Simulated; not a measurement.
**Sn: stress in a strained cell**

Aim: deform Sn (z strained by +2 % at fixed volume) and compute stress, forces and field gradients with LAPW, PAW and all-electron datasets made for the crystal.

Program: an electronic-structure code. Level of theory: DFT PBE, scalar-relativistic. These are calculated values, not measurements.

**1. The structure to begin with**

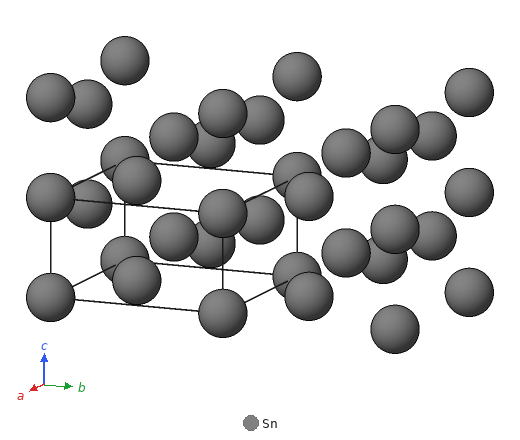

Start, viewed slightly off an axis; tin grey. 1×2×2 cells are drawn. Atoms on the faces are drawn again on the opposite ones. The cell drawn here is the conventional one.

As a file:

```xyz
2
Lattice="-2.9159 2.9159 1.5906 2.9159 -2.9159 1.5906 2.9159 2.9159 -1.5906" Properties=species:S:1:pos:R:3 pbc="T T T"
Sn    0.0000    0.0000    0.0000
Sn    0.0000    2.9159    0.7953
```

Atoms are numbered in the order of the input: Sn1, Sn2.

**2. After the deformation**

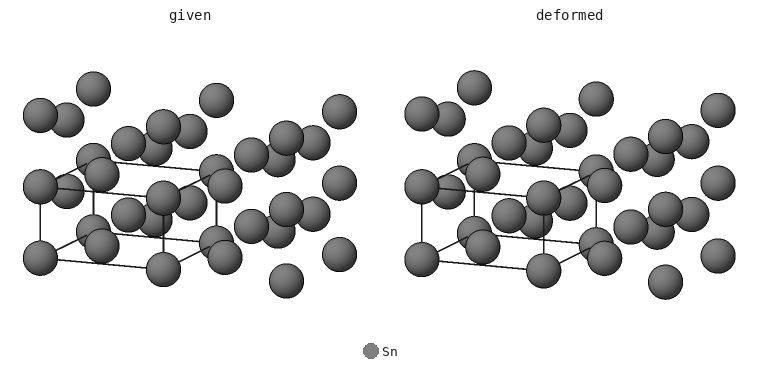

Given and deformed, at one scale.

Space group I4_1/amd before, I4_1/amd after.

**3. LAPW, all electrons**

The input, input.yaml:

```yaml
crystal:
  lattice:
    - [-2.8871217133, 2.8871217133, 1.622463]
    - [2.8871217133, -2.8871217133, 1.622463]
    - [2.8871217133, 2.8871217133, -1.622463]
  atoms:
    - { symbol: Sn, position: [0.0, 0.0, 0.0] }
    - { symbol: Sn, position: [0.75, 0.25, 0.5] }
kpoints:
  mp_grid: { grid: [15, 15, 15] }
scf:
  occupations: { method: fermi_dirac, width: 0.05 }
hamiltonian:
  xc: pbe
  pseudopotentials: { kind: all_electron, lapw: { basis_error: 0.0005 } }
output:
  forces: true
  stress: true
  eigenvalues: true
```

What it wrote, shortened:

```text
LAPW: plane waves up to 7.826 Å⁻¹, error target 5.0e-4 eV per atom; small_component_spin mean_spin; Sn in spheres of 1.499 Å, 22 of its electrons in bands, Dirac shells []
[...]
Pseudopotentials: kind: all_electron
Pseudopotential: Sn, LAPW, valence charge 22, Koelling and Harmon's equation, gaussian nucleus
Functional definition: PBE
[...]
Crystal: 2 atoms, lattice volume = 54.096 Å³
Basis set: ecut = 233.36685847474624 eV, 421 PW (Γ), FFT grids on a1+a2, a2, a3, exchange–correlation at level 2
Bands: 27, of which v1, the nominal top of the filled ones, is band 22 counted from 1 (21 counted from 0)
Symmetry: 16 space group operations
Space group: I41/amd (ITA 141), of the structure as read, at distance tolerance 3.8e-5 Å
k-points: 288 of 3375
[...]
SCF iter   1: F=—  HF=-336178.775264 eV  |F-HF|=—  |Δ(HF+E_count)|=         —  Δρ=1.02e-2  dr2=4.04e-2  ethr=9.12e-5  ⟨swp⟩=3.0  Hψ=53051  notcnv=0
[...]
SCF iter   8: F=-336178.757495 eV  HF=-336178.757495 eV  |F-HF|=9.37e-9  |Δ(HF+E_count)|=   5.48e-8  Δρ=6.29e-6  dr2=1.61e-8  ethr=8.82e-10  ⟨swp⟩=2.0  Hψ=22502  notcnv=0
[...]
SCF converged after 8 iterations
Free energy (F): -336178.757495 eV
[...]
E sigma→0 (E₀):  -336178.753462 eV
Entropy (-TS):   -0.008067 eV (-4.034 meV/atom)
Fermi energy:    13.735073 eV
[...]
--- Forces (eV/Å), atoms counted from 1 ---
  atom   1  Sn     0.00000000    -0.00000000     0.00000000
  atom   2  Sn     0.00000000    -0.00000000     0.00000000
[...]
--- Stress (GPa, compression-positive) ---
        3.591367       0.000000       0.000000
        0.000000       3.591367      -0.000000
        0.000000      -0.000000       1.084397
  P = ⅓ Tr σ = 2.7557 GPa (27.557 kbar)
--- Band table (eV; the first three rows and the last of 288) ---
  k-point 0: bands = ["-115.6554", "-115.6544", "-71.4503", "-71.4499", "-71.4369", "-71.4369", "-71.4285", "-71.4285", "-7.9366", "-7.8131", "-7.8045", "-7.7564", "-7.6411", "-7.6411", "-7.6270", "-7.6270", "-7.5247", "-7.4100", "2.5893", "10.4409", "11.8756", "11.8756", "16.8251", [...]
[...]
```

Run time: 93 s. Hardware: 1 thread, shared host.

Read from it: pressure 2.76 GPa; no gap.

**4. Frozen-core PAW**

Edit input.yaml of step 3 so:

```diff
@@ -14,3 +14,3 @@
   xc: pbe
-  pseudopotentials: { kind: all_electron, lapw: { basis_error: 0.0005 } }
+  pseudopotentials: { kind: paw }
 output:
@@ -19 +19,2 @@
   eigenvalues: true
+  efg: { contact_densities: true }
```

What it wrote, shortened:

```text
Sn: output.efg is read without spin–orbit coupling, which moves field gradients at and beside such atoms by some per cent and up to a factor of two; PAW files take it under magnetization.noncollinear and magnetization.spin_orbit
[...]
Pseudopotentials: kind: paw
Pseudopotential: Sn, paw, valence charge 14, recommended cutoff 420 eV (normal)
[... 1 set-up line as earlier in the session ...]
[...]
Crystal: 2 atoms, lattice volume = 54.096 Å³
Basis set: ecut = 420 eV, 1077 PW (Γ), exchange–correlation on 60×60×60 points (8 copies of the dense FFT grid, shifted against one another)
Bands: 18, of which v1, the nominal top of the filled ones, is band 14 counted from 1 (13 counted from 0)
[... 2 set-up lines as earlier in the session ...]
k-points: 288 of 3375
[...]
  atom   1  Sn     0.00000000     0.00000000     0.00000000
  atom   2  Sn     0.00000000     0.00000000     0.00000000
[...]
--- Stress (GPa, compression-positive) ---
        3.591164       0.000000       0.000000
        0.000000       3.591164       0.000000
        0.000000       0.000000       1.085671
  P = ⅓ Tr σ = 2.7560 GPa (27.560 kbar)
--- PAW observables at the nuclei: V_zz in 10²¹ V/m², potentials from the cell's mean, atoms counted from 1 ---
  atom   1  Sn V_zz =    +5.703514   η = 0.0000   by run symmetry: allowed
            electrostatic potential = -8174.620057 V   contact ρ = 1236406.612315 e/Å³
  atom   2  Sn V_zz =    +5.703514   η = 0.0000   by run symmetry: allowed
            electrostatic potential = -8174.620057 V   contact ρ = 1236406.612315 e/Å³
--- Band table (eV; the first three rows and the last of 288) ---
  k-point 0: bands = ["-10.8879", "-10.7667", "-10.7557", "-10.7101", "-10.5940", "-10.5940", "-10.5799", "-10.5799", "-10.4757", "-10.3610", "-0.3660", "7.4854", "8.9205", "8.9205", "13.8705", "17.2032", "17.2793", "17.2793"]
[...]
```

It took 17 s on 1 thread, shared host.

Read from it: pressure 2.76 GPa; no gap; Vzz Sn1 5.70 (η = 0.00) (10²¹ V/m²).

**5. Datasets made for this crystal**

Edit input.yaml of step 4 so:

```diff
@@ -14,3 +14,3 @@
   xc: pbe
-  pseudopotentials: { kind: paw }
+  pseudopotentials: { kind: all_electron, datasets: crystal }
 output:
```

What it wrote, shortened:

```text
[...]
band count auto-derived: 20 (N_el = 28.0; filled up to band 14; 18 by the electrons, moments and atoms)
Sn: output.efg is read without spin–orbit coupling, which moves field gradients at and beside such atoms by some per cent and up to a factor of two; PAW files take it under magnetization.noncollinear and magnetization.spin_orbit
[...]
[... 1 set-up line as earlier in the session ...]
Pseudopotential: Sn, paw, valence charge 14, recommended cutoff 240 eV (normal), Koelling and Harmon's equation, gaussian nucleus
[... 1 set-up line as earlier in the session ...]
[...]
Crystal: 2 atoms, lattice volume = 54.096 Å³
Basis set: ecut = 240 eV, 461 PW (Γ), exchange–correlation on 48×48×48 points (8 copies of the dense FFT grid, shifted against one another)
Bands: 20, of which v1, the nominal top of the filled ones, is band 14 counted from 1 (13 counted from 0)
[... 1 set-up line as earlier in the session ...]
[...]
  atom   1  Sn     0.00000000     0.00000000     0.00000000
  atom   2  Sn     0.00000000     0.00000000     0.00000000
[...]
--- Stress (GPa, compression-positive) ---
        3.592317       0.000000       0.000000
        0.000000       3.592317      -0.000000
        0.000000      -0.000000       1.084703
  P = ⅓ Tr σ = 2.7564 GPa (27.564 kbar)
--- PAW observables at the nuclei: V_zz in 10²¹ V/m², potentials from the cell's mean, atoms counted from 1 ---
  atom   1  Sn V_zz =    +5.778267   η = 0.0000   by run symmetry: allowed
            electrostatic potential = -8174.568470 V   contact ρ = 1236318.703351 e/Å³
  atom   2  Sn V_zz =    +5.778267   η = 0.0000   by run symmetry: allowed
            electrostatic potential = -8174.568470 V   contact ρ = 1236318.703351 e/Å³
--- Band table (eV; the first three rows and the last of 288) ---
  k-point 0: bands = ["-7.9369", "-7.8127", "-7.8047", "-7.7561", "-7.6409", "-7.6409", "-7.6268", "-7.6268", "-7.5249", "-7.4103", "2.5894", "10.4410", "11.8756", "11.8756", "16.8251", "20.1582", "20.2329", "20.2329"]
[...]
```

It took 38 s on 1 thread, shared host.

This run gives: pressure 2.76 GPa; no gap; Vzz Sn1 5.78 (η = 0.00) (10²¹ V/m²).

**6. Stress and forces compared**

Stress (GPa, compression positive):

```
          method    xx    yy    zz    yz    xz    xy
            LAPW  3.59  3.59  1.08  0.00  0.00  0.00
             PAW  3.59  3.59  1.09  0.00  0.00  0.00
crystal datasets  3.59  3.59  1.08  0.00  0.00  0.00
```

```
          method  pressure (GPa)  Vzz Sn1 (10²¹ V/m²)  SCF cycles, all passes  time
            LAPW            2.76                    –                       8  93 s
             PAW            2.76                 5.70                       6  17 s
crystal datasets            2.76                 5.78                       8  38 s
```

**7. Summary of results**

```
                                 quantity                                           value
                                 pressure  LAPW 2.76, PAW 2.76, crystal datasets 2.76 GPa
largest shear or deviatoric stress (LAPW)                                        1.67 GPa
```

The largest part of the stress beyond the pressure is 1.67 GPa in size, in the zz component; the atoms are carried along and not relaxed. No run of the undeformed cell stands beside it, so the pressure holds what the given cell had before the change. PAW: stress within 0.01 GPa of LAPW. Crystal datasets: stress within 0.01 GPa of LAPW.
